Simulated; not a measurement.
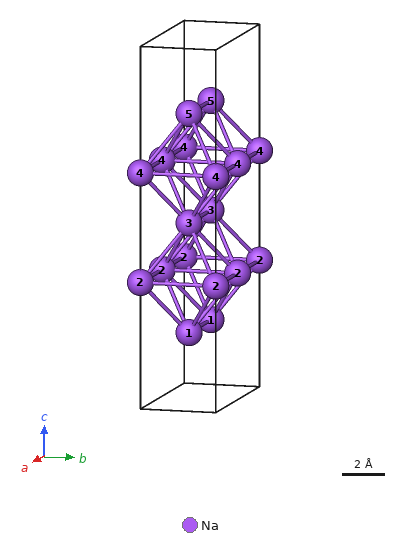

Fig. 1: The structure (ball-and-stick view of the 2 × 1 repeat of the cell, with the vacuum cut short, seen slightly off an axis; atoms are numbered from 1 in the order of the input). An atom can appear more than once, as a periodic image.

# Na: single-point calculation

Na (slab, 5 atoms in the cell), computed with DFT PBE, scalar-relativistic, plane waves, PAW, no spin polarisation.

The structure derives from a Materials Project entry. It belongs to a series of runs on one base structure; here: clean surface. Figures and captions count atoms from 1; the log counts them from 0 in places.

## Log
```
Engine: dft, aarch64-unknown-linux-gnu
Pseudopotentials: kind: paw
Pseudopotential: Na, paw, valence charge 9, recommended cutoff 420 eV (normal), Na.paw
Functional definition: PBE
  parameter kappa = 0.804
  parameter beta = 0.06672455060314922
  exchange = pbe_x(kappa = kappa, mu = beta*pi^2/3)
  correlation = pbe_c(beta = beta)
Crystal: 5 atoms, lattice volume = 389.909 Å³
Basis set: ecut = 420 eV, 7573 PW (Γ), exchange–correlation on 54×54×384 points (8 copies of the dense FFT grid, shifted against one another)
Bands: 28, of which v1, the nominal top of the filled ones, is band 23 counted from 1 (22 counted from 0)
Symmetry: 4 space group operations
k-points: 144 of 529
Non-local potential: Na, projectors of the file, l = 0: 3, l = 1: 2, l = 2: 1
PAW form: soft (Blöchl's): semilocal exchange-correlation on the pseudo side does not see the compensation charge
PAW one-centre angular grid: Na, 110 points (default); XC on 64 Gauss nodes
Initial density: read from a saved state, or passed on in memory by an earlier SCF of this step, an earlier step, the calling program or the single point that the run made first
Initial wavefunctions: pseudopotential atomic-orbital guess
Functional: x = pbe(κ = 0.804, μ = 0.2195149727645171), c = pbe(β = 0.06672455060314922)
iter 1 solved again at ethr=7.57e-7 eV; its pass at ethr=3.10e-3 eV (dr2=3.41e-4 eV) is discarded
SCF iter   1: F=—  HF=-7431.721886 eV  |F-HF|=—  |Δ(HF+E_count)|=         —  Δρ=7.09e-5  dr2=3.40e-4  ethr=7.57e-7  p=-0.000 e·Å  D=-8.44e-9 V/Å  ΔV_dip=0.00 eV  dr2_dipole=1.24e-13  V_vac-E_F(+/−)=2.74/2.74 eV  ⟨swp⟩=3.0  Hψ=28452  notcnv=0
efield: sawtooth ramp at fractional position 0.9800 (handed on by an earlier solve), width 0.0400; the density the first Hamiltonian is built on has a dipole p = -0.000 e·Å; the dipole correction subtracts the counter field D = -8.44e-9 V/Å, which shifts the + side's vacuum level by +0.00 eV against the − side's; the planar-averaged density in the ramp window peaks in size at 1.1e-5 e/Å³
preconditioner: auto → LDOS  [metal: Δε(μ)=0.014 eV  Ē_g=2.931 eV  σ=0.100 eV  W_gap=0.08  n_scr=44 (ndim 8)  ℏωp=4.2 eV  f_vac=0.474  D(μ)=2.13/eV (n_scr^D=8)  β→1.0]
SCF iter   2: F=—  HF=-7431.721828 eV  |F-HF|=—  |Δ(HF+E_count)|=   5.72e-5  Δρ=1.99e-5  dr2=4.99e-6  ethr=7.55e-7  p=-0.000 e·Å  D=-7.88e-8 V/Å  ΔV_dip=0.00 eV  dr2_dipole=1.90e-12  V_vac-E_F(+/−)=2.73/2.73 eV  ⟨swp⟩=1.8  Hψ=4222  notcnv=0
SCF iter   3: F=—  HF=-7431.721785 eV  |F-HF|=—  |Δ(HF+E_count)|=   4.33e-5  Δρ=4.91e-6  dr2=6.10e-7  ethr=2.22e-10  p=0.000 e·Å  D=1.91e-8 V/Å  ΔV_dip=-0.00 eV  dr2_dipole=5.18e-14  V_vac-E_F(+/−)=2.73/2.73 eV  ⟨swp⟩=17.4  Hψ=32827  notcnv=0
SCF iter   4: F=-7431.721785 eV  HF=-7431.721785 eV  |F-HF|=1.30e-8  |Δ(HF+E_count)|=   6.64e-8  Δρ=2.02e-6  dr2=2.38e-8  ethr=2.22e-10  p=-0.000 e·Å  D=-1.54e-8 V/Å  ΔV_dip=0.00 eV  dr2_dipole=2.58e-17  V_vac-E_F(+/−)=2.73/2.73 eV  ⟨swp⟩=13.2  Hψ=27634  notcnv=0
SCF 1 converged in 4 iterations: F = -7431.721785 eV  dr2 = 2.38e-8
  greatest PAW one-centre occupation: 0.999 electrons in one spin orbital (limit 2), on the Na atom at site 0 (counted from 0), in its partial waves of l = 0
```

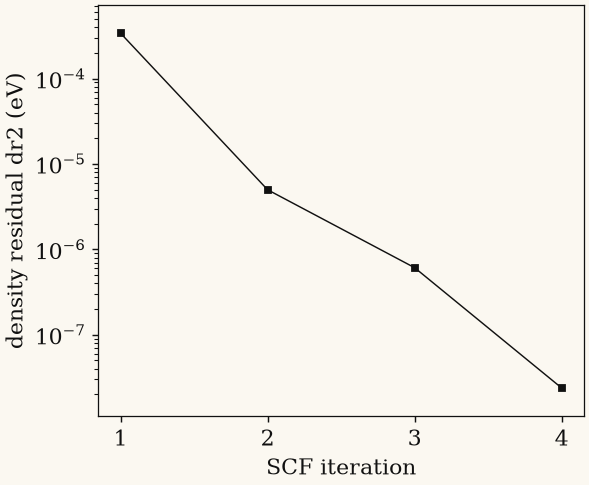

Fig. 2: Convergence of the self-consistent field: density residual dr2 against the SCF iteration. The residual falls at every step.

```
NSCF: frozen V_eff on 102 k-points
efield: sawtooth ramp at fractional position 0.9800 (kept from the solve that this one continues, or follows in the run), width 0.0400; the density the first Hamiltonian is built on has a dipole p = -0.000 e·Å; the dipole correction subtracts the counter field D = -1.54e-8 V/Å, which shifts the + side's vacuum level by +0.00 eV against the − side's; the planar-averaged density in the ramp window peaks in size at 1.1e-5 e/Å³
WARN: The output density's exchange-correlation potential varies sharply where the density is thin. Do not read a vacuum level from v_tot or v_xc, or from such a field of the output density. On a cell that repeats whose density bears no net charge and no dipole along the vacuum's axis use v_es (v_loc + v_h of the components); under efield.dipole_correction with no amplitude use v_es + v_field, which holds any external_charges[].barrier, or the levels of the report's work_function block, which leave it out; under a non-zero efield.amplitude the vacuum is tilted and has no level; on a cell that repeats and bears such a dipole with no correction it is tilted too, and efield.dipole_correction with no amplitude gives each side of its ramp a level where efield: is served; in a cell that repeats whose density bears a net charge (total_charge, or a fill off its count) it is curved and has none; of a slab under crystal.periodic whose density bears no net charge use v_es, which has a level on each side, short of where the two are joined; of another it falls or rises all the way out and has none; of a slab beside external_charges read slab_vacuum_level instead, which it has where they leave it neutral. The grid or the basis barely resolves most such structure, and the values can differ between equally converged runs; as a rule a tighter scf.convergence.dr2_threshold does not remove it. Where the density itself ripples (under the LDA too) a higher basis.ecutwfc lessens it. The files hold the spikes' plane waves up to the density's cutoff. Files: v_tot_of_output_density and the like, and their columns of v_z.tsv (output.write_potential); v_xc_of_output_density and the like, and their columns of v_comp_z.tsv (output.write_potential_components). Measured: with its Gaussian average of σ = 0.25 Å subtracted twice, the exchange-correlation potential is over 0.1 eV at 919 of the grid points where the equally averaged density (valence and model cores) is under 1e-3 e/Å³, and 0.874 eV at the most among them, at an averaged density of 2.4e-8 e/Å³. See output.write_potential in the manual, Limitations
SCF converged after 4 iterations
Free energy (F): -7431.721785 eV
Harris-Foulkes:  -7431.721785 eV  (|F-HF|=1.30e-8)
Internal energy: -7431.711133 eV  (E = F + TS)
E sigma→0 (E₀):  -7431.716459 eV
Entropy (-TS):   -0.010652 eV (-2.130 meV/atom)
Fermi energy:    -0.547011 eV
Dipole field:    D = -0.000000 V/Å  (p = -0.000000 e·Å, saw-weighted, corrected)
Work function:   Φ+ = 2.7340 eV   Φ− = 2.7340 eV
Levels:          The Fermi level and band energies are counted from a zero that moves with the ramp; work functions are not
--- Per-component energies (eV) ---
  E_band       = -1312.580944
  E_kinetic    = 600.149816
  E_local      = -23835.205952  (includes V_loc(G=0)·N_el)
  E_nonlocal   = 575.382604
  E_hartree    = 10896.130845
  E_xc         = -191.054893
  E_vxc        = -245.450405  (∫ρ·V_xc dr)
  E_paw        = -1315.853083  (= ΣΔE_a)
  E_vpaw       = -199.728973  (= ΣTr[D̂ρ^β])
  E_aug_tail   = -0.000142  (compensation charges beyond the density's cutoff)
  E_efield     = 0.000000  (sawtooth field / dipole correction)
  E_vefield    = 0.000000  (∫n·V_field dr)
  E_ewald      = 5838.739674
  E_smearing   = -0.010652  (= −TS)
  E_closure    = 0.000000  (closes the sum)
  Σ components = -7431.721785   (vs F -7431.721785, Δ=0.00e0)
--- Forces (eV/Å), atoms counted from 1 ---
  atom   1  Na    -0.00000000     0.00000000     0.02798553
  atom   2  Na     0.00000000     0.00000000    -0.01642768
  atom   3  Na    -0.00000000    -0.00000000     0.00000003
  atom   4  Na    -0.00000000     0.00000000     0.01642768
  atom   5  Na     0.00000000     0.00000000    -0.02798556
  max |Σ_I F_I| component: 5.48e-9 eV/Å
--- Band table (eV; the first three rows and the last of 144) ---
  k-point 0: bands = ["-53.8315", "-53.8315", "-53.5396", "-53.5391", "-53.5378", "-25.7625", "-25.7625", "-25.7376", "-25.7376", "-25.7374", "-25.7374", "-25.4696", "-25.4587", "-25.4563", "-25.4554", "-25.4523", "-25.4518", "-25.4476", "-25.4474", "-25.4472", "-3.6313", "-3.1746", "-2.4148", "-1.4075", "-0.3012", "0.6626", "1.7011", "2.3169"]
  k-point 1: bands = ["-53.8315", "-53.8315", "-53.5395", "-53.5391", "-53.5378", "-25.7625", "-25.7625", "-25.7379", "-25.7379", "-25.7375", "-25.7375", "-25.4696", "-25.4590", "-25.4562", "-25.4554", "-25.4526", "-25.4519", "-25.4476", "-25.4475", "-25.4473", "-3.6105", "-3.1540", "-2.3944", "-1.3873", "-0.2814", "0.6817", "1.7209", "2.3366"]
  k-point 2: bands = ["-53.8315", "-53.8315", "-53.5395", "-53.5391", "-53.5378", "-25.7624", "-25.7624", "-25.7388", "-25.7388", "-25.7374", "-25.7374", "-25.4693", "-25.4599", "-25.4562", "-25.4554", "-25.4537", "-25.4519", "-25.4484", "-25.4474", "-25.4473", "-3.5481", "-3.0921", "-2.3331", "-1.3269", "-0.2223", "0.7390", "1.7802", "2.3956"]
  k-point 143: bands = ["-53.8304", "-53.8304", "-53.5380", "-53.5380", "-53.5371", "-25.7590", "-25.7590", "-25.7532", "-25.7532", "-25.7530", "-25.7529", "-25.4742", "-25.4739", "-25.4679", "-25.4679", "-25.4610", "-25.4607", "-25.4557", "-25.4553", "-25.4547", "1.0758", "1.4421", "1.4915", "1.8517", "1.9816", "2.1045", "2.1845", "2.3393"]
--- Band densities, each state counted as filled ---
  window                                       electrons  max residual (eV)  cut levels
  e_range: [-2, -1]                             1.652174             3.3e-9           0
  e_range: [-1, -0.5]                           1.168242             3.4e-9           0
  e_range: [-0.5, -0.25]                        0.499055             3.0e-9           0
  e_range: [-0.25, 0]                           0.680529             5.1e-9           0
  e_range: [0, 0.25]                            0.517958             2.2e-6           0
  e_range: [0.25, 0.5]                          0.846881             3.1e-6           0
  e_range: [0.5, 1]                             1.482042             3.5e-6           0
  e_range: [1, 1.5]                             1.682420             3.2e-6           0
```

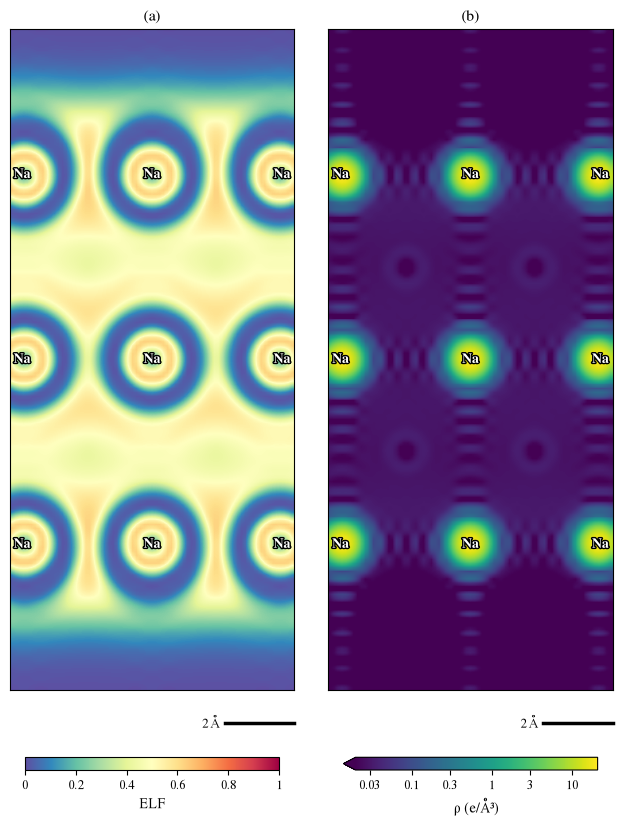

Fig. 3: (a) ELF; (b) valence charge density (pseudo) on the (100) plane of the calculation cell, a cut from vacuum to vacuum. The section cuts through Na sites. Na–Na (3.75 Å): the density is about 0.007 e/Å³ at the midpoint, with its minimum of -0.0005 e/Å³ about 2.4 Å from Na; the ELF peaks at about 0.60 between the atoms. The density dies away to nearly zero in the vacuum. The strong features right at Na lie inside the PAW spheres (semicore, d or f shells) and say nothing about bonding. In a PAW calculation such maps are meaningful between the atoms, not at the nuclei.

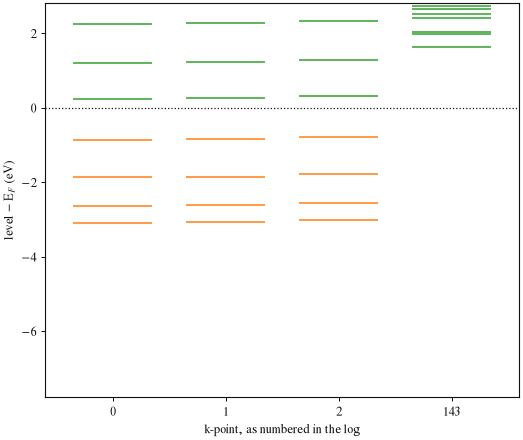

Fig. 4: Kohn–Sham levels near the Fermi level (dotted) at the few k-points that the log prints; levels within 0.02 eV of each other stand side by side. The system is metallic on the full mesh.

This output came from the following input.

## Input
```yaml
crystal:
  lattice:
    - [3.75320059, 0.0, 0.0]
    - [-0.0469088, 3.75290744, 0.0]
    - [0.0, 0.0, 27.6817871454]
  atoms:
    - { symbol: Na, position: [0.5000000002, 0.4999999998, 0.3070610996] }
    - { symbol: Na, position: [0.0, 0.0, 0.4035305498] }
    - { symbol: Na, position: [0.5000000002, 0.4999999998, 0.5] }
    - { symbol: Na, position: [0.0, 0.0, 0.5964694502] }
    - { symbol: Na, position: [0.5000000002, 0.4999999998, 0.6929389004] }
basis:
  ecutwfc: 420.0
  fft_grid_basis: typed
kpoints:
  mp_grid: { grid: [23, 23, 1] }
hamiltonian:
  xc: pbe
  pseudopotentials: { kind: paw }
scf:
  occupations: { method: gaussian, width: 0.1 }
output:
  forces: true
  eigenvalues: true
  band_densities:
    - { e_range: [-2.0, -1.0] }
    - { e_range: [-1.0, -0.5] }
    - { e_range: [-0.5, -0.25] }
    - { e_range: [-0.25, 0.0] }
    - { e_range: [0.0, 0.25] }
    - { e_range: [0.25, 0.5] }
    - { e_range: [0.5, 1.0] }
    - { e_range: [1.0, 1.5] }
  band_residual_tolerance: 1.0e-05
  write_potential: true
  elf: true
  write_density: true
  volumetric_format: npy
efield:
  axis: 3
  dipole_correction: true
  ramp_width: 0.04
checkpoint:
  read: start.run
  write: ck
  compress: false
  write_wavefunctions: false
  write_every: 100000
```

Launched with:
```bash
dft run input.yaml --threads 1 --pin off --max-ram 2211MiB --backend cpu --events-out ev --progress --plain --runs-dir out
```

## Summary

| quantity | value |
| --- | --- |
| outcome | converged |
| electrons treated | 45 |
| free energy | −7431.7218 eV |
| work function, top face | 2.73 eV |
| work function, bottom face | 2.73 eV |
| Fermi energy | −0.547 eV |
| gap on the k-point mesh | none (metallic) |
| work function (upper face) | 2.73 eV |
| largest force (length of the vector) | 0.028 eV/Å |
| hardware | 1 thread of Arm Neoverse N1, 98 GiB of memory available, shared host |
| wall time | 7.3 min |
| peak memory | 1.3 GiB |

Warnings of the run: the exchange-correlation potential is rough where the density is thin.
